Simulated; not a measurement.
# Preparing ScOF (P2_1/c) as a host crystal, part 2 of 3

Aim: the runs on the perfect crystal ScOF (P2_1/c) that a defect calculation needs first.

Plane-wave PAW DFT, PBEsol; single point of the host's primitive cell on a dense mesh (the session's first sound run).

So far: The starting structure; Primitive cell on a dense mesh; Self-consistent run.

### Step 4. Defect free supercell relaxed from its symmetric sites

This cell, the one that will hold the defects, is built from the relaxed host. Its coarser k-points can move the atoms a little, so it is relaxed from the symmetric sites, as the reference for the test of stability.

This step: plane-wave PAW DFT, PBEsol; relaxation of the defect-free supercell from its symmetric sites.

Input file pristine.symmetric/input.yaml:

```yaml
crystal:
  lattice:
    - [-6.0530123986, 5.1244897808, 5.1408746418]
    - [4.2545133886, -5.1244897808, 5.1297128978]
    - [6.0530123986, 5.1244897808, -5.1408746418]
  atoms:
    - { symbol: Sc, position: [0.3800276225, 0.4898816905, 0.581874652] }
    - { symbol: Sc, position: [0.3800276225, 0.9898816905, 0.081874652] }
    - { symbol: Sc, position: [0.8800276225, 0.4898816905, 0.081874652] }
    - { symbol: Sc, position: [0.8800276225, 0.9898816905, 0.581874652] }
    - { symbol: Sc, position: [0.0919929615, 0.2601183095, 0.140145932] }
    - { symbol: Sc, position: [0.0919929615, 0.7601183095, 0.640145932] }
    - { symbol: Sc, position: [0.5919929615, 0.2601183095, 0.640145932] }
    - { symbol: Sc, position: [0.5919929615, 0.7601183095, 0.140145932] }
    - { symbol: Sc, position: [0.1199723775, 0.0101183095, 0.418125348] }
    - { symbol: Sc, position: [0.1199723775, 0.5101183095, 0.918125348] }
    - { symbol: Sc, position: [0.6199723775, 0.0101183095, 0.918125348] }
    - { symbol: Sc, position: [0.6199723775, 0.5101183095, 0.418125348] }
    - { symbol: Sc, position: [0.4080070385, 0.2398816905, 0.859854068] }
    - { symbol: Sc, position: [0.4080070385, 0.7398816905, 0.359854068] }
    - { symbol: Sc, position: [0.9080070385, 0.2398816905, 0.359854068] }
    - { symbol: Sc, position: [0.9080070385, 0.7398816905, 0.859854068] }
    - { symbol: O, position: [0.3790750909, 0.2778222115, 0.6449537593] }
    - { symbol: O, position: [0.3790750909, 0.7778222115, 0.1449537593] }
    - { symbol: O, position: [0.8790750909, 0.2778222115, 0.1449537593] }
    - { symbol: O, position: [0.8790750909, 0.7778222115, 0.6449537593] }
    - { symbol: O, position: [0.3671315478, 0.4721777885, 0.3512528794] }
    - { symbol: O, position: [0.3671315478, 0.9721777885, 0.8512528794] }
    - { symbol: O, position: [0.8671315478, 0.4721777885, 0.8512528794] }
    - { symbol: O, position: [0.8671315478, 0.9721777885, 0.3512528794] }
    - { symbol: O, position: [0.1209249091, 0.2221777885, 0.3550462407] }
    - { symbol: O, position: [0.1209249091, 0.7221777885, 0.8550462407] }
    - { symbol: O, position: [0.6209249091, 0.2221777885, 0.8550462407] }
    - { symbol: O, position: [0.6209249091, 0.7221777885, 0.3550462407] }
    - { symbol: O, position: [0.1328684522, 0.0278222115, 0.6487471206] }
    - { symbol: O, position: [0.1328684522, 0.5278222115, 0.1487471206] }
    - { symbol: O, position: [0.6328684522, 0.0278222115, 0.1487471206] }
    - { symbol: O, position: [0.6328684522, 0.5278222115, 0.6487471206] }
    - { symbol: F, position: [0.4931610473, 0.3008966403, 0.1349977646] }
    - { symbol: F, position: [0.4931610473, 0.8008966403, 0.6349977646] }
    - { symbol: F, position: [0.9931610473, 0.3008966403, 0.6349977646] }
    - { symbol: F, position: [0.9931610473, 0.8008966403, 0.1349977646] }
    - { symbol: F, position: [0.3341011243, 0.4491033597, 0.942264407] }
    - { symbol: F, position: [0.3341011243, 0.9491033597, 0.442264407] }
    - { symbol: F, position: [0.8341011243, 0.4491033597, 0.442264407] }
    - { symbol: F, position: [0.8341011243, 0.9491033597, 0.942264407] }
    - { symbol: F, position: [0.0068389527, 0.1991033597, 0.8650022354] }
    - { symbol: F, position: [0.0068389527, 0.6991033597, 0.3650022354] }
    - { symbol: F, position: [0.5068389527, 0.1991033597, 0.3650022354] }
    - { symbol: F, position: [0.5068389527, 0.6991033597, 0.8650022354] }
    - { symbol: F, position: [0.1658988757, 0.0508966403, 0.057735593] }
    - { symbol: F, position: [0.1658988757, 0.5508966403, 0.557735593] }
    - { symbol: F, position: [0.6658988757, 0.0508966403, 0.557735593] }
    - { symbol: F, position: [0.6658988757, 0.5508966403, 0.057735593] }
basis:
  ecutwfc: 520
  xc_grid: 2
hamiltonian:
  xc: pbesol
kpoints:
  mp_grid: { grid: [1, 1, 1] }
scf:
  occupations: { method: fermi_dirac, width: 0.01 }
  max_iter: 80
output:
  forces: true
relax:
  f_tol: 0.01
  max_steps: 60
  escape_saddle: false
checkpoint:
  write: "../pristine.symmetric.run"
  compress: false
  write_wavefunctions: false
  write_every: 100000
```

Started as:

```sh
> dft run input.yaml --threads 4 --pin off --max-ram 7536MiB --backend cpu --events-out ev --progress --plain --runs-dir out
```

Numbers of over 12 decimals in the logs are rounded to 6 here.

The log of the run:

```text
[... repeated set-up lines and file paths are left out, and long positions are rounded to six places ...]
[...]
Crystal: 48 atoms, lattice volume = 542.398 Å³
Basis set: ecut = 520 eV, 14615 PW (Γ), exchange–correlation on 144×128×144 points (8 copies of the dense FFT grid, shifted against one another)
Bands: 240, of which v1, the nominal top of the filled ones, is band 192 counted from 1 (191 counted from 0)
Symmetry: 16 space group operations
[...]
k-points: 1
[...]
SCF iter   1: F=—  HF=-55660.543612 eV  |F-HF|=—  |Δ(HF+E_count)|=         —  Δρ=1.64e-2  dr2=1.12e0  ethr=1.77e-3  ⟨swp⟩=5.0  Hψ=855  notcnv=0  defer=20
[...]
SCF iter   7: F=-55660.267024 eV  HF=-55660.267023 eV  |F-HF|=3.55e-7  |Δ(HF+E_count)|=   1.06e-5  Δρ=8.55e-6  dr2=4.89e-7  ethr=6.51e-10  ⟨swp⟩=4.0  Hψ=716  notcnv=0
SCF 1 converged in 7 iterations: F = -55660.267024 eV  dr2 = 4.89e-7
[...]
relax step   1: F+E_penalty+E_count = -55660.26702361 eV  Δ(F+E_penalty+E_count) = +0.000e0 eV  max|allowed force component| = 2.643e-2 eV/Å  Δτ_max = 0.0000 Å  (7 SCF iters, dr2 threshold 2.50e-6 eV, accepted)
[... the SCF cycles and remarks between the steps are left out from here to the last step ...]
relax step   2: F+E_penalty+E_count = -55660.26875429 eV  Δ(F+E_penalty+E_count) = -1.731e-3 eV  max|allowed force component| = 1.458e-2 eV/Å  Δτ_max = 0.0046 Å  (5 SCF iters, accepted)
relax step   3: F+E_penalty+E_count = -55660.27056733 eV  Δ(F+E_penalty+E_count) = -1.813e-3 eV  max|allowed force component| = 1.062e-2 eV/Å  Δτ_max = 0.0105 Å  (6 SCF iters, accepted)
SCF iter   1: F=—  HF=-55660.272494 eV  |F-HF|=—  |Δ(HF+E_count)|=         —  Δρ=1.51e-3  dr2=4.64e-3  ethr=1.22e-5  ⟨swp⟩=3.0  Hψ=423  notcnv=0  defer=39
[...]
SCF iter   6: F=-55660.271443 eV  HF=-55660.271443 eV  |F-HF|=3.19e-8  |Δ(HF+E_count)|=   1.49e-7  Δρ=4.65e-6  dr2=7.46e-8  ethr=2.60e-11  ⟨swp⟩=2.0  Hψ=733  notcnv=0
SCF 4 converged in 6 iterations: F = -55660.271443 eV  dr2 = 7.46e-8
relax step   4: F+E_penalty+E_count = -55660.27144258 eV  Δ(F+E_penalty+E_count) = -8.752e-4 eV  max|allowed force component| = 6.772e-3 eV/Å  Δτ_max = 0.0121 Å  (6 SCF iters, accepted)
SCF converged after 6 iterations
Free energy (F): -55660.271443 eV
[...]
Internal energy: -55660.271443 eV  (E = F + TS)
E sigma→0 (E₀):  -55660.271443 eV
Fermi energy:    9.763173 eV
[...]
--- Forces (eV/Å), atoms counted from 1 ---
  atom   1  Sc     0.00652506    -0.00677183     0.00294421
  atom   2  Sc     0.00652506    -0.00677183     0.00294421
  atom   3  Sc     0.00652506    -0.00677183     0.00294421
  atom   4  Sc     0.00652506    -0.00677183     0.00294421
  atom   5  Sc    -0.00652506    -0.00677183    -0.00294421
  atom   6  Sc    -0.00652506    -0.00677183    -0.00294421
  atom   7  Sc    -0.00652506    -0.00677183    -0.00294421
  atom   8  Sc    -0.00652506    -0.00677183    -0.00294421
  atom   9  Sc    -0.00652506     0.00677183    -0.00294421
  atom  10  Sc    -0.00652506     0.00677183    -0.00294421
  atom  11  Sc    -0.00652506     0.00677183    -0.00294421
  atom  12  Sc    -0.00652506     0.00677183    -0.00294421
  atom  13  Sc     0.00652506     0.00677183     0.00294421
  atom  14  Sc     0.00652506     0.00677183     0.00294421
  atom  15  Sc     0.00652506     0.00677183     0.00294421
  atom  16  Sc     0.00652506     0.00677183     0.00294421
  atom  17  O     -0.00667653     0.00408273    -0.00039428
  atom  18  O     -0.00667653     0.00408273    -0.00039428
  atom  19  O     -0.00667653     0.00408273    -0.00039428
  atom  20  O     -0.00667653     0.00408273    -0.00039428
  atom  21  O      0.00667653     0.00408273     0.00039428
  atom  22  O      0.00667653     0.00408273     0.00039428
  atom  23  O      0.00667653     0.00408273     0.00039428
  atom  24  O      0.00667653     0.00408273     0.00039428
  atom  25  O      0.00667653    -0.00408273     0.00039428
  atom  26  O      0.00667653    -0.00408273     0.00039428
  atom  27  O      0.00667653    -0.00408273     0.00039428
  atom  28  O      0.00667653    -0.00408273     0.00039428
  atom  29  O     -0.00667653    -0.00408273    -0.00039428
  atom  30  O     -0.00667653    -0.00408273    -0.00039428
  atom  31  O     -0.00667653    -0.00408273    -0.00039428
  atom  32  O     -0.00667653    -0.00408273    -0.00039428
  atom  33  F     -0.00516482    -0.00206696    -0.00101457
  atom  34  F     -0.00516482    -0.00206696    -0.00101457
  atom  35  F     -0.00516482    -0.00206696    -0.00101457
  atom  36  F     -0.00516482    -0.00206696    -0.00101457
  atom  37  F      0.00516482    -0.00206696     0.00101457
  atom  38  F      0.00516482    -0.00206696     0.00101457
  atom  39  F      0.00516482    -0.00206696     0.00101457
  atom  40  F      0.00516482    -0.00206696     0.00101457
  atom  41  F      0.00516482     0.00206696     0.00101457
  atom  42  F      0.00516482     0.00206696     0.00101457
  atom  43  F      0.00516482     0.00206696     0.00101457
  atom  44  F      0.00516482     0.00206696     0.00101457
  atom  45  F     -0.00516482     0.00206696    -0.00101457
  atom  46  F     -0.00516482     0.00206696    -0.00101457
  atom  47  F     -0.00516482     0.00206696    -0.00101457
  atom  48  F     -0.00516482     0.00206696    -0.00101457
  max |Σ_I F_I| component: 1.26e-17 eV/Å
--- Relaxed structure (4 steps of the walk, 4 accepted, 0 SCFs on fresh bases) ---
  F+E_penalty+E_count = -55660.27144258 eV   max|allowed force component| = 6.772e-3 eV/Å
  atoms:
    - { symbol: Sc, position: [0.379990, 0.489965, 0.581911] }
    - { symbol: Sc, position: [0.379990, 0.989965, 0.081911] }
    - { symbol: Sc, position: [0.879990, 0.489965, 0.081911] }
    - { symbol: Sc, position: [0.879990, 0.989965, 0.581911] }
    - { symbol: Sc, position: [0.091946, 0.260035, 0.140025] }
    - { symbol: Sc, position: [0.091946, 0.760035, 0.640025] }
    - { symbol: Sc, position: [0.591946, 0.260035, 0.640025] }
    - { symbol: Sc, position: [0.591946, 0.760035, 0.140025] }
    - { symbol: Sc, position: [0.120010, 0.010035, 0.418089] }
    - { symbol: Sc, position: [0.120010, 0.510035, 0.918089] }
    - { symbol: Sc, position: [0.620010, 0.010035, 0.918089] }
    - { symbol: Sc, position: [0.620010, 0.510035, 0.418089] }
    - { symbol: Sc, position: [0.408054, 0.239965, 0.859975] }
    - { symbol: Sc, position: [0.408054, 0.739965, 0.359975] }
    - { symbol: Sc, position: [0.908054, 0.239965, 0.359975] }
    - { symbol: Sc, position: [0.908054, 0.739965, 0.859975] }
    - { symbol: O, position: [0.379261, 0.278360, 0.645346] }
    - { symbol: O, position: [0.379261, 0.778360, 0.145346] }
    - { symbol: O, position: [0.879261, 0.278360, 0.145346] }
    - { symbol: O, position: [0.879261, 0.778360, 0.645346] }
    - { symbol: O, position: [0.366986, 0.471640, 0.350901] }
    - { symbol: O, position: [0.366986, 0.971640, 0.850901] }
    - { symbol: O, position: [0.866986, 0.471640, 0.850901] }
    - { symbol: O, position: [0.866986, 0.971640, 0.350901] }
    - { symbol: O, position: [0.120739, 0.221640, 0.354654] }
    - { symbol: O, position: [0.120739, 0.721640, 0.854654] }
    - { symbol: O, position: [0.620739, 0.221640, 0.854654] }
    - { symbol: O, position: [0.620739, 0.721640, 0.354654] }
    - { symbol: O, position: [0.133014, 0.028360, 0.649099] }
    - { symbol: O, position: [0.133014, 0.528360, 0.149099] }
    - { symbol: O, position: [0.633014, 0.028360, 0.149099] }
    - { symbol: O, position: [0.633014, 0.528360, 0.649099] }
    - { symbol: F, position: [0.489676, 0.299679, 0.133903] }
    - { symbol: F, position: [0.489676, 0.799679, 0.633903] }
    - { symbol: F, position: [0.989676, 0.299679, 0.633903] }
    - { symbol: F, position: [0.989676, 0.799679, 0.133903] }
    - { symbol: F, position: [0.334224, 0.450321, 0.939997] }
    - { symbol: F, position: [0.334224, 0.950321, 0.439997] }
    - { symbol: F, position: [0.834224, 0.450321, 0.439997] }
    - { symbol: F, position: [0.834224, 0.950321, 0.939997] }
    - { symbol: F, position: [0.010324, 0.200321, 0.866097] }
    - { symbol: F, position: [0.010324, 0.700321, 0.366097] }
    - { symbol: F, position: [0.510324, 0.200321, 0.366097] }
    - { symbol: F, position: [0.510324, 0.700321, 0.866097] }
    - { symbol: F, position: [0.165776, 0.049679, 0.060003] }
    - { symbol: F, position: [0.165776, 0.549679, 0.560003] }
    - { symbol: F, position: [0.665776, 0.049679, 0.560003] }
    - { symbol: F, position: [0.665776, 0.549679, 0.060003] }
```

Wall time 14 s (4 threads of AMD EPYC 7R43, shared host); peak memory 0.96 GiB.

Relaxation path:

```tsv
step	energy less that of the first step (eV)	largest force component (eV/Å)
1	0.0000	0.0264
2	-0.0017	0.0146
3	-0.0035	0.0106
4	-0.0044	0.0068
```

Forces are held to the 16 operations that the run works with; a distortion that breaks them can't arise in this run.

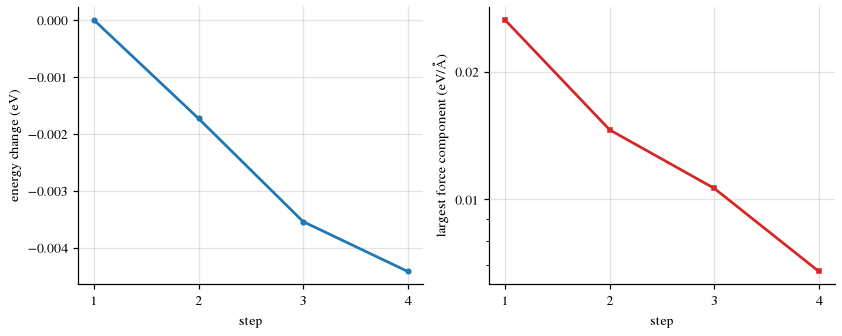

Energy and largest force along the relaxation.

The atoms that moved most (Å):

```tsv
atom	dx	dy	dz	length
F34	0.009	-0.017	-0.019	0.027
F36	0.009	-0.017	-0.019	0.027
F37	-0.009	-0.017	0.019	0.027
F38	-0.009	-0.017	0.019	0.027
F42	-0.009	0.017	0.019	0.027
F43	-0.009	0.017	0.019	0.027
F45	0.009	0.017	-0.019	0.027
F33	0.009	-0.017	-0.019	0.027
```

(Part 2 of 3 ends here.)

[Logs are printed without paths, hosts, clocks, repeated set-up lines and the standing remarks that a program may print on its own settings, such as how far it seeks lower states.]

[Hosts, paths, dates, database ids (printed as entryN), source tags and the programs' standing remarks are cut or masked in the printed files.]

[Runs of the host that timed out are not shown.]

[For some hosts the program warned that the k-mesh of the response run may be too coarse for force constants and the static dielectric constant; such warnings are not always shown.]
